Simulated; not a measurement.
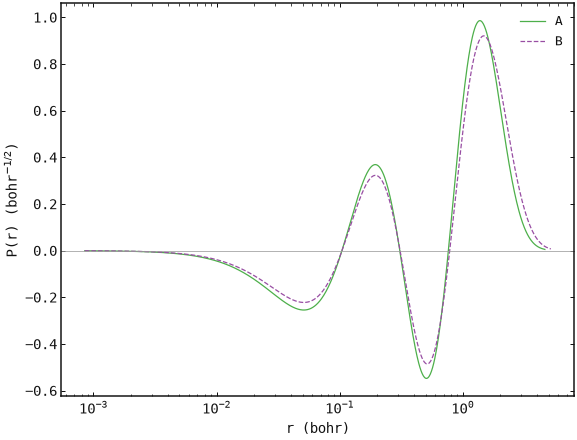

Two charge states of praseodymium were computed: Pr⁴⁺ in [Kr] 4d10 4f2 5s2 5p5 (high spin); Pr⁶⁺ in [Ar] 3d10 4s2 4p5 4d10 5s2 5p6 (high spin). All numbers are computed, not measured: scalar-relativistic Kohn-Sham, PBEsol, spin-polarised, spherical densities, finite nucleus (the in-house radial solver).

The plot shows P(r) = r R(r) of the 5p down orbital in both runs (large components where relativistic).

Assign A and B.

A is Pr⁶⁺ in [Ar] 3d10 4s2 4p5 4d10 5s2 5p6 (high spin) (⟨r⟩ = 1.48 bohr, eigenvalue −93.6 eV); B is Pr⁴⁺ in [Kr] 4d10 4f2 5s2 5p5 (high spin) (⟨r⟩ = 1.64 bohr, eigenvalue −58.8 eV). Fewer electrons screen less, so the orbital shrinks.

Of two timed runs behind this, the shorter needed 0.27 s of wall time and the longer 0.3 s, on one thread (processor not recorded).
